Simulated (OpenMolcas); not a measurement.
## Multiconfigurational calculation, with input and output: Re⁵⁺

- system: Re⁵⁺.
- method: state-averaged XMS-CASPT2, IPEA shift 0.3, real shift 0.15 hartree, active space 2 electrons in the shell 5d, basis ANO-R3, X2C scalar Hamiltonian, spin-orbit coupling by RASSI with atomic mean-field integrals (OpenMolcas)

## Input
```
&GATEWAY
Coord
1

Re 0.0 0.0 0.0
Basis=ANO-R3
Group=XYZ
NoMove
AngMom=0.0 0.0 0.0
AMFI
&SEWARD
&RASSCF
FileOrb=start.orb
Symmetry=1
Spin=3
nActEl=2 0 0
Inactive=15 19
Ras2=5 0
CIRoot=10 10 1
SDav=10
CIMx=300
Iter=120 100
PrWF=0.3
OrbListing=Nothing
MaxOrb=0
Atom
>>> COPY $Project.JobIph JOB001
&RASSCF
FileOrb=start.orb
Symmetry=1
Spin=1
nActEl=2 0 0
Inactive=15 19
Ras2=5 0
CIRoot=15 15 1
SDav=15
CIMx=300
Iter=120 100
PrWF=0.3
OrbListing=Nothing
MaxOrb=0
Atom
CIOnly
>>> COPY $Project.JobIph JOB002
&RASSI
NrOfJobIphs=2 10 15
1 2 3 4 5 6 7 8 9 10
1 2 3 4 5 6 7 8 9 10 11 12 13 14 15
IphNames
JOB001
JOB002
EJob
SpinOrbit
DIPRint=1.0
SOCoupling=1000.0
Subsets=2
MEES
Property=10
'ANGMOM' 1 'ANGMOM' 2 'ANGMOM' 3 'MLTPL  1' 1 'MLTPL  1' 2 'MLTPL  1' 3
'AMFI' 1 'AMFI' 2 'AMFI' 3 'MLTPL  2' 6
SOProperty=3
'ANGMOM' 1 'ANGMOM' 2 'ANGMOM' 3
>>> COPY JOB001 $Project.JobIph
&CASPT2
XMultistate=10 1 2 3 4 5 6 7 8 9 10
Frozen=15 19
IPEA=0.3
Shift=0.15
MaxIter=60
WThr=0.0 0.3 0.05
PrWF=0.5
NoMix
>>> COPY JOB002 $Project.JobIph
&CASPT2
XMultistate=15 1 2 3 4 5 6 7 8 9 10 11 12 13 14 15
Frozen=15 19
IPEA=0.3
Shift=0.15
MaxIter=60
WThr=0.0 0.3 0.05
PrWF=0.5
NoMix
```

The file start.orb holds starting orbitals from an earlier step. A driver script formed the levels outside the program, from RASSI's spin-orbit matrix and the CASPT2 energies (for multi-state variants, the effective Hamiltonian), averaged over the components of each term or state. The log and the time are those of the CASPT2 step.

Hardware: 1 thread of Intel Xeon (Granite Rapids), 64 GiB of memory available, shared host.

Run as:
```bash
OMP_NUM_THREADS=1 MOLCAS_MEM=2252 MOLCAS_PROJECT=a pymolcas a.inp > a.log  # once for each step of the input, in one work folder
```

## Output (extracts)
```
--- CASPT2 ---
Orbital specifications:
      -----------------------

      Symmetry species                           1   2
                                                ag  au
      Frozen orbitals                           15  19
      Inactive orbitals                          0   0
      Active orbitals                            5   0
      Secondary orbitals                        38  41
      Deleted orbitals                           0   0
      Number of basis functions                 58  60
Type of calculation                        XMS-CASPT2
      Fock operator                              state-average
      IPEA shift                                 0.30
      Real shift                                 0.15
      Imaginary shift                            0.00
      The input orbitals will be transformed to quasi-canonical
      The input states will be rotated to diagonalize the Fock operator
Reference energy:      -16683.2547679370
      E2 (Non-variational):      -0.0059693457
      Shift correction:          -0.0002211748
      E2 (Variational):          -0.0061905206
      Total energy:          -16683.2609584576
      Residual norm:              0.0000000721
      Reference weight:           0.99853
      Contributions to the CASPT2 correlation energy
      Active & Virtual Only:         -0.0059693457
      One Inactive Excited:           0.0000000000
      Two Inactive Excited:           0.0000000000
Reference energy:      -16683.2547679370
      E2 (Non-variational):      -0.0069407968
      Shift correction:          -0.0002541081
      E2 (Variational):          -0.0071949049
      Total energy:          -16683.2619628419
      Residual norm:              0.0000000709
      Reference weight:           0.99831
      Contributions to the CASPT2 correlation energy
      Active & Virtual Only:         -0.0069407968
      One Inactive Excited:           0.0000000000
      Two Inactive Excited:           0.0000000000
::    XMS-CASPT2 Root  1     Total energy: -16683.25967663
::    XMS-CASPT2 Root  2     Total energy: -16683.25965298
::    XMS-CASPT2 Root  3     Total energy: -16683.25963782
::    XMS-CASPT2 Root  4     Total energy: -16683.25962209
::    XMS-CASPT2 Root  5     Total energy: -16683.25961625
::    XMS-CASPT2 Root  6     Total energy: -16683.25960819
::    XMS-CASPT2 Root  7     Total energy: -16683.25960315
::    XMS-CASPT2 Root  8     Total energy: -16683.20499775
::    XMS-CASPT2 Root  9     Total energy: -16683.20494435
::    XMS-CASPT2 Root 10     Total energy: -16683.20492567
--- CASPT2 ---
Orbital specifications:
      -----------------------

      Symmetry species                           1   2
                                                ag  au
      Frozen orbitals                           15  19
      Inactive orbitals                          0   0
      Active orbitals                            5   0
      Secondary orbitals                        38  41
      Deleted orbitals                           0   0
      Number of basis functions                 58  60
Type of calculation                        XMS-CASPT2
      Fock operator                              state-average
      IPEA shift                                 0.30
      Real shift                                 0.15
      Imaginary shift                            0.00
      The input orbitals will be transformed to quasi-canonical
      The input states will be rotated to diagonalize the Fock operator
Reference energy:      -16683.2010572760
      E2 (Non-variational):      -0.0146246127
      Shift correction:          -0.0009276927
      E2 (Variational):          -0.0155523053
      Total energy:          -16683.2166095813
      Residual norm:              0.0000005213
      Reference weight:           0.99385
      Contributions to the CASPT2 correlation energy
      Active & Virtual Only:         -0.0146246127
      One Inactive Excited:           0.0000000000
      Two Inactive Excited:           0.0000000000
Reference energy:      -16683.2010572760
      E2 (Non-variational):      -0.0142550575
      Shift correction:          -0.0008648786
      E2 (Variational):          -0.0151199362
      Total energy:          -16683.2161772122
      Residual norm:              0.0000005107
      Reference weight:           0.99427
      Contributions to the CASPT2 correlation energy
      Active & Virtual Only:         -0.0142550575
      One Inactive Excited:           0.0000000000
      Two Inactive Excited:           0.0000000000
::    XMS-CASPT2 Root  1     Total energy: -16683.21932374
::    XMS-CASPT2 Root  2     Total energy: -16683.21919625
::    XMS-CASPT2 Root  3     Total energy: -16683.21918402
::    XMS-CASPT2 Root  4     Total energy: -16683.21915178
::    XMS-CASPT2 Root  5     Total energy: -16683.21911358
::    XMS-CASPT2 Root  6     Total energy: -16683.18585593
::    XMS-CASPT2 Root  7     Total energy: -16683.18583783
::    XMS-CASPT2 Root  8     Total energy: -16683.18579662
::    XMS-CASPT2 Root  9     Total energy: -16683.18574371
::    XMS-CASPT2 Root 10     Total energy: -16683.18573608
::    XMS-CASPT2 Root 11     Total energy: -16683.18566508
::    XMS-CASPT2 Root 12     Total energy: -16683.18560398
::    XMS-CASPT2 Root 13     Total energy: -16683.18553191
::    XMS-CASPT2 Root 14     Total energy: -16683.18536695
::    XMS-CASPT2 Root 15     Total energy: -16683.09216258
```

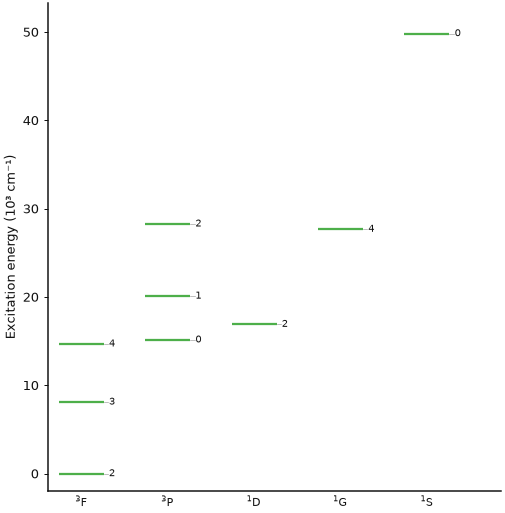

**Figure 1.** Level diagram of Re⁵⁺. The lowest level is 5d² ³F₂. The first excited level, 5d² ³F₃, lies at 8,100 cm⁻¹. The ground term spreads over 14,700 cm⁻¹ in the order J = 2, 3, 4, a normal multiplet. All levels drawn have even parity, so no electric dipole line joins them. The leading LS term holds 85 % of a level on average, 89 % of the ground level. The ground level has g = 0.707. Spin-orbit coupling puts the ground level 10,100 cm⁻¹ below the lowest spin-free term.

| Configuration | Level | E (cm⁻¹) | LS purity (%) |
| --- | --- | --- | --- |
| 5d² | ³F₂ | 0 | 89 |
| 5d² | ³F₃ | 8,100 | 100 |
| 5d² | ³F₄ | 14,680 | 90 |
| 5d² | ³P₀ | 15,140 | 91 |
| 5d² | ¹D₂ | 16,900 | 55 |
| 5d² | ³P₁ | 20,100 | 100 |
| 5d² | ¹G₄ | 27,670 | 90 |
| 5d² | ³P₂ | 28,270 | 64 |
| 5d² | ¹S₀ | 49,820 | 91 |

## Summary

- outcome: converged
- lowest level: 5d² ³F₂
- first excited level: 5d² ³F₃, 8,100 cm⁻¹
- energy of the lowest spin-free term: −16683.25963 hartree
- energy of the lowest spin-orbit level: −16683.30558 hartree
- CASPT2 correlation energy: −0.0049 hartree
- largest spread among components of a term: 107.3 cm⁻¹
- lowest reference weight: 0.992
- wall time: 1.6 s

## Notes

The components of ¹G, which symmetry makes degenerate, are split by 107 cm⁻¹ in CASPT2. This is an artefact; the levels of such states rest on averages and are uncertain by about as much. To bear in mind: only configurations of the active space are included.
